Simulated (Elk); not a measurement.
# Se: convergence and level of theory in optics

How far do the settings move the optical read-outs of Se?

Main program and level: Elk 11.2.3 (patched build); DFT, PBE, all-electron APW+lo, Dirac cores, scalar-relativistic bands, independent-particle optical response without local fields.

## 1. The starting structure

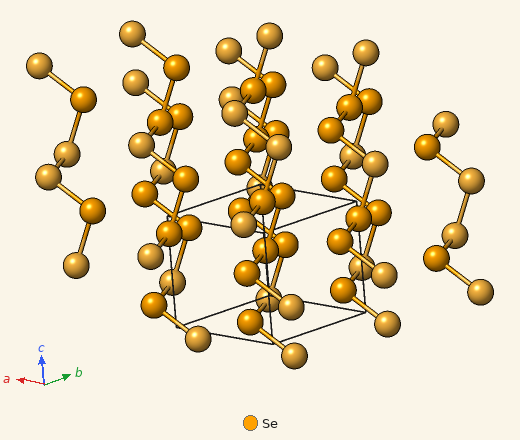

The cell as given, from a free direction (selenium orange). 2×2×2 cells are drawn. Some periodic images of atoms are drawn too.

## 2. Ground state

First the ground state: is it a metal or has it a gap?

This step: DFT, PBE, all-electron APW+lo, Dirac cores, scalar-relativistic bands, ground state (Elk 11.2.3 (patched build)).

File elk.in:

```
tasks
  0
  120

xctype
  20

nempty
  8

lorbcnd
  .true.

rgkmax
  7.0

swidth
  0.0018375

maxscl
  100

epsengy
  1e-05

sppath
  './'

avec
  8.2300785262 0.0000000000 0.0000000000
  -4.1150392631 7.1274570788 0.0000000000
  0.0000000000 0.0000000000 9.3531049675

atoms
  1
  'Se.in'
  3
  0.7830000000 0.7830000000 0.5000000000   0.000 0.000 0.000
  0.0000000000 0.2170000000 0.8333333333   0.000 0.000 0.000
  0.2170000000 0.0000000000 0.1666666667   0.000 0.000 0.000

ngridk
  5 5 4

vkloff
  0.2500 0.5000 0.6250
```

On the command line:

```sh
$ OMP_NUM_THREADS=2 elk
```

Numbers of over 12 decimals in the logs are rounded to 6 here.

What it wrote:

```text
┌─────────────────────────┐
│ Elk code version 11.2.3 │
└─────────────────────────┘

All units are atomic (Hartree, Bohr, etc.)

┌─────────────────────────────────────────────────┐
│ Ground-state run starting from atomic densities │
└─────────────────────────────────────────────────┘

Lattice vectors :
   8.230078526       0.000000000       0.000000000
  -4.115039263       7.127457079       0.000000000
   0.000000000       0.000000000       9.353104968

Reciprocal lattice vectors :
  0.7634417202      0.4407732827      -0.000000000
[...]
interstitial                :    6.694361503
 muffin-tins (core leakage)
  species : 1 (Se)
[...]
atom 2                    :    31.76854617     (  0.2602776051E-03)
   atom 3                    :    31.76854617     (  0.2602776051E-03)
 total in muffin-tins        :    95.30563850
 total calculated charge     :    101.9988598
 total charge                :    102.0000000
 error                       :   0.1140170216E-02

┌──────────────────────────────┐
│ Self-consistent loop stopped │
└──────────────────────────────┘

Warning : core states of species 1 leak from the muffin-tin :   0.2602776051E-03

Wrote STATE.OUT
[key lines of the parts left out:]
total energy                :     -7290.6945352035
```

Run time: 2.3 min. Hardware: 2 threads of Arm Neoverse V2, shared host; peak memory 0.13 GiB.

Read-outs, printed or worked out from the files:

- total energy: -7291 Ha
- Fermi energy: 4.788 eV
- DOS at the Fermi level: 1.82e-6 states/eV/cell
- gap on the k-mesh: 1.402 eV
- direct gap on the mesh: 1.448 eV

There is a gap, 1.40 eV on this mesh (points off the mesh can give less), so no carriers' term is needed.

## 3. Independent particles

With the density converged, the vertical transitions are summed over the zone.

This step: DFT, PBE, all-electron APW+lo, Dirac cores, scalar-relativistic bands, independent-particle optical response without local fields (Elk 11.2.3 (patched build)).

Changes to elk.in since step 2:

```diff
@@ -1,4 +1,7 @@
 tasks
-  0
-  120
+  121
+
+optcomp
+  1 1
+  3 3
 
@@ -17,9 +20,7 @@
 swidth
-  0.0018375
+  0.0110248
 
-maxscl
-  100
-
-epsengy
-  1e-05
+wplot
+  400 100 0
+  0.0 0.73499
```

On the command line:

```sh
$ OMP_NUM_THREADS=2 elk
```

What it wrote:

```text
┌─────────────────────────────────┐
│ Elk code version 11.2.3 started │
└─────────────────────────────────┘

Info(readinput): the functional depends on the density's gradient
 muffin-tin radial points multiplied by    2.00000
 (not where nrmtscf is given)

┌────────────────────┐
│ Current task : 121 │
└────────────────────┘
Info(checkmt): changed muffin-tin radius of species 1 (Se) from   2.4000 to   2.1709

Info(findsymcrys): atomic basis shift (lattice) :
  0.2170000000      0.2170000000      0.5000000000
See GEOMETRY.OUT for new atomic positions

Info(dielectric):
 dielectric tensor written to EPSILON_ij.OUT
 optical conductivity written to SIGMA_ij.OUT
 for components
  i = 1, j = 1
  i = 3, j = 3

┌──────────────────┐
│ Elk code stopped │
└──────────────────┘
```

The job ended after 0.98 s (2 threads; peak memory 0.04 GiB; 1.9 s of CPU time).

Read-outs, printed or worked out from the files:

| Quantity | Value |
| --- | --- |
| electronic dielectric constant ε∞, mean over x, y and z (by symmetry where fewer were run) | 10.91 |

Sum at mesh points, not converged in k; values under the direct gap are tails of Lorentzian lines. The Im ε by photon energy; read off at these points:

| photon energy (eV) | E ∥ x | E ∥ z |
| --- | --- | --- |
| 0.0 | 0 | 0 |
| 1.0 | 0.980 | 1.35 |
| 2.0 | 4.44 | 7.42 |
| 3.0 | 9.08 | 21.9 |
| 3.2 | 9.20 | 22.7 |
| 4.0 | 7.21 | 14.0 |
| 5.0 | 4.45 | 6.04 |
| 6.0 | 3.63 | 4.97 |
| 7.0 | 4.42 | 7.39 |
| 8.0 | 5.23 | 5.44 |
| 9.0 | 4.89 | 3.25 |
| 10.0 | 3.79 | 1.74 |
| 11.0 | 3.63 | 1.51 |
| 12.0 | 2.52 | 1.11 |
| 13.0 | 1.57 | 0.908 |
| 14.0 | 1.11 | 0.694 |
| 15.0 | 0.905 | 0.572 |
| 16.0 | 0.721 | 0.530 |
| 17.0 | 0.588 | 0.469 |
| 18.0 | 0.481 | 0.402 |
| 19.0 | 0.367 | 0.287 |

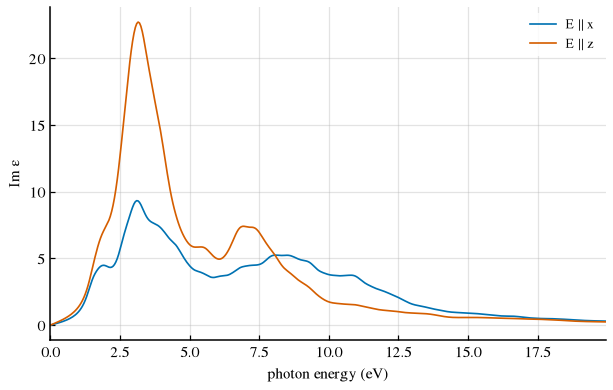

Im ε, plotted against photon energy.

## 4. RPA with local fields

Local fields let the induced charge screen the field inside the cell, which as a rule lowers ε, most along directions where the density is uneven.

This step: DFT, PBE, all-electron APW+lo, Dirac cores, scalar-relativistic bands, RPA, optical limit (Elk 11.2.3 (patched build)).

Changes to elk.in since step 3:

```diff
@@ -1,3 +1,9 @@
 tasks
-  121
+  320
+
+fxctype
+  1
+
+gmaxrf
+  1.5
```

On the command line:

```sh
$ OMP_NUM_THREADS=2 elk
```

What it wrote:

```text
┌─────────────────────────────────┐
│ Elk code version 11.2.3 started │
└─────────────────────────────────┘

Info(readinput): the functional depends on the density's gradient
 muffin-tin radial points multiplied by    2.00000
 (not where nrmtscf is given)

┌────────────────────┐
│ Current task : 320 │
└────────────────────┘
Info(checkmt): changed muffin-tin radius of species 1 (Se) from   2.4000 to   2.1709

Info(findsymcrys): atomic basis shift (lattice) :
  0.2170000000      0.2170000000      0.5000000000
See GEOMETRY.OUT for new atomic positions

Info(tddftlr):
 Dielectric tensor written to EPSILON_TDDFT_ij.OUT
 Inverse written to EPSINV_TDDFT_ij.OUT
 Macroscopic part written to EPSM_TDDFT_ij.OUT
 for components
  i = 1, j = 1
  i = 3, j = 3

 Faraday angle parameters Δδ and Δβ written to FARADAY.OUT
 MOKE Kerr angle written to KERR_TDDFT.OUT
 Magnetic linear dichroism (MLD) spectrum written to MLD.OUT

 Note that the q-vector is zero and therefore the head of the
 tensor is a 3 × 3 matrix and the wings are 3 × ngrf matrices

┌──────────────────┐
│ Elk code stopped │
└──────────────────┘
```

Wall time 34 s (2 threads); peak memory 0.07 GiB; 68 s of CPU time.

Numbers from this step:

```
electronic dielectric constant ε∞, mean over x, y and z (by symmetry where fewer were run) : 9.591
```

The runs together, line E ∥ x. Table of Im ε, E ∥ x by photon energy; read off at these points:

```
photon energy (eV)  base run  RPA with local fields
                 0         0                      -
                 1     0.980                  0.872
                 2      4.44                   4.12
                 3      9.08                   7.86
                 4      7.21                   5.82
                 5      4.45                   3.15
                 6      3.63                   1.89
                 7      4.42                   2.03
                 8      5.23                   2.72
                 9      4.89                   2.90
                10      3.79                   3.41
                11      3.63                   3.37
                12      2.52                   2.79
                13      1.57                   2.15
                14      1.11                   1.59
                15     0.905                   1.17
                16     0.721                  0.937
                17     0.588                  0.770
                18     0.481                  0.652
                19     0.367                  0.681
```

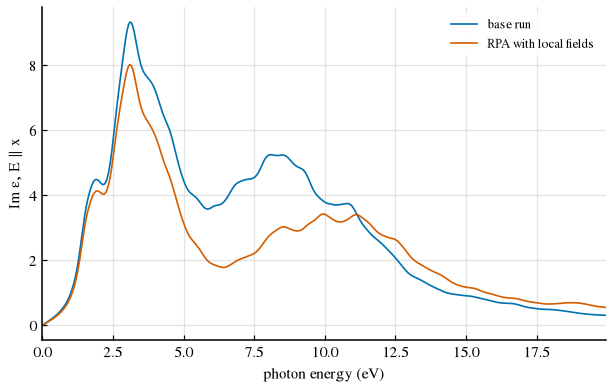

Im ε, E ∥ x, plotted against photon energy.

ε∞ goes from 10.9 to 9.59, at about the same cost with the bands' step included (this step alone took 34 s, against 0.98 s).

## 5. ALDA kernel

ALDA on top of RPA lets exchange and correlation respond too.

This step: DFT, PBE, all-electron APW+lo, Dirac cores, scalar-relativistic bands, linear-response TDDFT with the ALDA kernel, optical limit (Elk 11.2.3 (patched build)).

Changes to elk.in since step 4:

```diff
@@ -4,3 +4,3 @@
 fxctype
-  1
+  3
```

On the command line:

```sh
$ OMP_NUM_THREADS=2 elk
```

What it wrote:

```text
┌─────────────────────────────────┐
│ Elk code version 11.2.3 started │
└─────────────────────────────────┘

Info(readinput): the functional depends on the density's gradient
 muffin-tin radial points multiplied by    2.00000
 (not where nrmtscf is given)

┌────────────────────┐
│ Current task : 320 │
└────────────────────┘
Info(checkmt): changed muffin-tin radius of species 1 (Se) from   2.4000 to   2.1709

Info(findsymcrys): atomic basis shift (lattice) :
  0.2170000000      0.2170000000      0.5000000000
See GEOMETRY.OUT for new atomic positions

Info(tddftlr):
 Dielectric tensor written to EPSILON_TDDFT_ij.OUT
 Inverse written to EPSINV_TDDFT_ij.OUT
 Macroscopic part written to EPSM_TDDFT_ij.OUT
 for components
  i = 1, j = 1
  i = 3, j = 3

 Faraday angle parameters Δδ and Δβ written to FARADAY.OUT
 MOKE Kerr angle written to KERR_TDDFT.OUT
 Magnetic linear dichroism (MLD) spectrum written to MLD.OUT

 Note that the q-vector is zero and therefore the head of the
 tensor is a 3 × 3 matrix and the wings are 3 × ngrf matrices

┌──────────────────┐
│ Elk code stopped │
└──────────────────┘
```

Elapsed: 34 s, on 2 threads; peak memory 0.07 GiB.

Read-outs, printed or worked out from the files:

- electronic dielectric constant ε∞, mean over x, y and z (by symmetry where fewer were run): 9.899

The runs together, line E ∥ x. The Im ε, E ∥ x by photon energy; read off at these points:

```
photon energy (eV)  RPA with local fields  ALDA kernel
                 1                  0.872        0.876
                 2                   4.12         4.10
                 3                   7.86         7.92
                 4                   5.82         5.99
                 5                   3.15         3.26
                 6                   1.89         2.02
                 7                   2.03         2.24
                 8                   2.72         3.09
                 9                   2.90         3.38
                10                   3.41         4.01
                11                   3.37         3.90
                12                   2.79         2.97
                13                   2.15         2.14
                14                   1.59         1.57
                15                   1.17         1.15
                16                  0.937        0.900
                17                  0.770        0.751
                18                  0.652        0.649
                19                  0.681        0.580
```

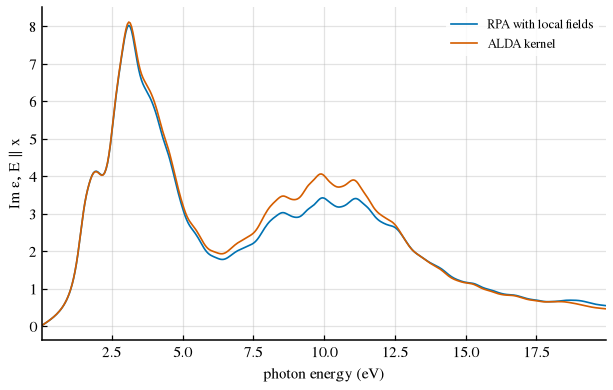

Im ε, E ∥ x, plotted against photon energy.

Against “RPA with local fields”: ε∞ goes from 9.59 to 9.90, at about the same cost with the bands' step included (this step alone took 34 s, against 34 s).

The most distinct maxima of the Im ε, E ∥ x (RPA with local fields) lie at 3.10 and 9.95 eV, the highest at 3.10 eV. 

## 6. Scissors of 1 eV

The gap is opened by hand; the transitions move up and the static response falls.

This step: DFT, PBE, all-electron APW+lo, Dirac cores, scalar-relativistic bands, independent-particle optical response without local fields (Elk 11.2.3 (patched build)).

Changes to elk.in since step 5:

```diff
@@ -1,9 +1,3 @@
 tasks
-  320
-
-fxctype
-  3
-
-gmaxrf
-  1.5
+  121
 
@@ -32,2 +26,5 @@
 
+scissor
+  0.036749
+
 sppath
```

On the command line:

```sh
$ OMP_NUM_THREADS=2 elk
```

What it wrote:

```text
┌─────────────────────────────────┐
│ Elk code version 11.2.3 started │
└─────────────────────────────────┘

Info(readinput): the functional depends on the density's gradient
 muffin-tin radial points multiplied by    2.00000
 (not where nrmtscf is given)

┌────────────────────┐
│ Current task : 121 │
└────────────────────┘
Info(checkmt): changed muffin-tin radius of species 1 (Se) from   2.4000 to   2.1709

Info(findsymcrys): atomic basis shift (lattice) :
  0.2170000000      0.2170000000      0.5000000000
See GEOMETRY.OUT for new atomic positions

Info(dielectric):
 dielectric tensor written to EPSILON_ij.OUT
 optical conductivity written to SIGMA_ij.OUT
 for components
  i = 1, j = 1
  i = 3, j = 3

┌──────────────────┐
│ Elk code stopped │
└──────────────────┘
```

It took 0.98 s on 2 threads; peak memory 0.04 GiB; 1.9 s of CPU time.

Read-outs, printed or worked out from the files:

| Item | Value |
| --- | --- |
| electronic dielectric constant ε∞, mean over x, y and z (by symmetry where fewer were run) | 8.739 |

The runs together, line E ∥ x. Im ε, E ∥ x against photon energy; read off at these points:

```
photon energy (eV)  base run  scissors of 1 eV
                 0         0                 0
                 1     0.980             0.236
                 2      4.44              1.09
                 3      9.08              4.50
                 4      7.21              9.12
                 5      4.45              7.24
                 6      3.63              4.47
                 7      4.42              3.64
                 8      5.23              4.43
                 9      4.89              5.24
                10      3.79              4.90
                11      3.63              3.79
                12      2.52              3.63
                13      1.57              2.53
                14      1.11              1.58
                15     0.905              1.12
                16     0.721             0.908
                17     0.588             0.723
                18     0.481             0.590
                19     0.367             0.482
```

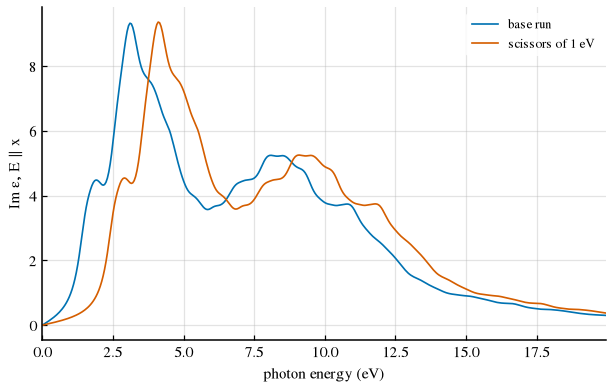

Im ε, E ∥ x against photon energy.

ε∞ goes from 10.9 to 8.74, at about the same cost with the bands' step included (this step alone took 0.98 s, against 0.98 s).

## 7. RPA-bootstrap kernel with scissors of 1.5 eV

The RPA-bootstrap kernel takes its long-range strength once from the RPA dielectric constant, with no iteration.

This step: DFT, PBE, all-electron APW+lo, Dirac cores, scalar-relativistic bands, linear-response TDDFT with the rbo kernel, optical limit (Elk 11.2.3 (patched build)).

Changes to elk.in since step 6:

```diff
@@ -1,3 +1,9 @@
 tasks
-  121
+  320
+
+fxctype
+  212
+
+gmaxrf
+  1.5
 
@@ -27,3 +33,3 @@
 scissor
-  0.036749
+  0.055124
```

On the command line:

```sh
$ OMP_NUM_THREADS=2 elk
```

What it wrote:

```text
┌─────────────────────────────────┐
│ Elk code version 11.2.3 started │
└─────────────────────────────────┘

Info(readinput): the functional depends on the density's gradient
 muffin-tin radial points multiplied by    2.00000
 (not where nrmtscf is given)

┌────────────────────┐
│ Current task : 320 │
└────────────────────┘
Info(checkmt): changed muffin-tin radius of species 1 (Se) from   2.4000 to   2.1709

Info(findsymcrys): atomic basis shift (lattice) :
  0.2170000000      0.2170000000      0.5000000000
See GEOMETRY.OUT for new atomic positions

Error(genvfxc): fxctype not defined : 212 0 0
```

It took 33 s on 2 threads; peak memory 0.07 GiB.

The run ended with an error.

The program's message: “Error(genvfxc): fxctype not defined : 212 0 0”

## 8. One more variant

In this try the input is made faulty on purpose, to show what that does.

This step: DFT, PBE, all-electron APW+lo, Dirac cores, scalar-relativistic bands, linear-response TDDFT with the long-range kernel, α = -0.5, optical limit (Elk 11.2.3 (patched build)).

Changes to elk.in since step 7:

```diff
@@ -4,3 +4,3 @@
 fxctype
-  212
+  200
 
@@ -12,2 +12,5 @@
   3 3
+
+fxclrc
+  -0.5 0.0
 
@@ -31,5 +34,2 @@
   0.0 0.73499
-
-scissor
-  0.055124
```

On the command line:

```sh
$ OMP_NUM_THREADS=2 elk
```

What it wrote:

```text
┌─────────────────────────────────┐
│ Elk code version 11.2.3 started │
└─────────────────────────────────┘

Info(readinput): the functional depends on the density's gradient
 muffin-tin radial points multiplied by    2.00000
 (not where nrmtscf is given)

Info(elk): several copies of Elk may be running in this path
(this could be intentional, or result from a previous crash,
 or arise from an incorrect MPI compilation)

┌────────────────────┐
│ Current task : 320 │
└────────────────────┘
Info(checkmt): changed muffin-tin radius of species 1 (Se) from   2.4000 to   2.1709

Info(findsymcrys): atomic basis shift (lattice) :
  0.2170000000      0.2170000000      0.5000000000
See GEOMETRY.OUT for new atomic positions

Info(tddftlr):
 Dielectric tensor written to EPSILON_TDDFT_ij.OUT
 Inverse written to EPSINV_TDDFT_ij.OUT
 Macroscopic part written to EPSM_TDDFT_ij.OUT
 for components
  i = 1, j = 1
  i = 3, j = 3

 Faraday angle parameters Δδ and Δβ written to FARADAY.OUT
 MOKE Kerr angle written to KERR_TDDFT.OUT
 Magnetic linear dichroism (MLD) spectrum written to MLD.OUT

 Note that the q-vector is zero and therefore the head of the
 tensor is a 3 × 3 matrix and the wings are 3 × ngrf matrices

┌──────────────────┐
│ Elk code stopped │
└──────────────────┘
```

Wall time 34 s (2 threads); peak memory 0.07 GiB; 67 s of CPU time.

The run finished. A setting was moved off its sound value on purpose, so it serves as a test and not as the result.

The fault put into the input: the long-range parameter typed with the wrong sign, so that it repels.

The cure is a positive α.

The yardstick is the run “RPA with local fields”.

ε∞ goes from 9.59 to 7.29, at about the same cost with the bands' step included (this step alone took 34 s, against 34 s).

The runs together, line E ∥ x. The Im ε, E ∥ x by photon energy; read off at these points:

```csv
photon energy (eV),sound run,this run
1.0,0.872,0.511
2.0,4.12,2.53
3.0,7.86,5.18
3.3,7.49,5.85
4.0,5.82,5.31
5.0,3.15,3.22
6.0,1.89,1.81
7.0,2.03,1.82
8.0,2.72,2.38
9.0,2.90,2.65
10.0,3.41,3.22
11.0,3.37,3.32
11.2,3.38,3.42
12.0,2.79,2.98
13.0,2.15,2.41
14.0,1.59,1.78
15.0,1.17,1.29
16.0,0.937,1.03
17.0,0.770,0.838
18.0,0.652,0.696
19.0,0.681,0.731
```

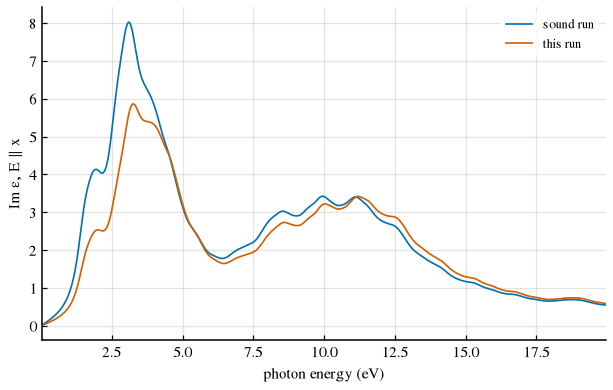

Im ε, E ∥ x against photon energy.

(Part 1 of 2 ends here.)

[Machine, clock and banner lines and Python warnings are left out of the logs.]

[Logs are printed without paths, hosts, clocks, repeated set-up lines and the standing remarks that a program may print on its own settings, such as how far it seeks lower states.]

[Hosts, paths, dates, database ids (printed as entryN), source tags and the programs' standing remarks are cut or masked in the printed files.]
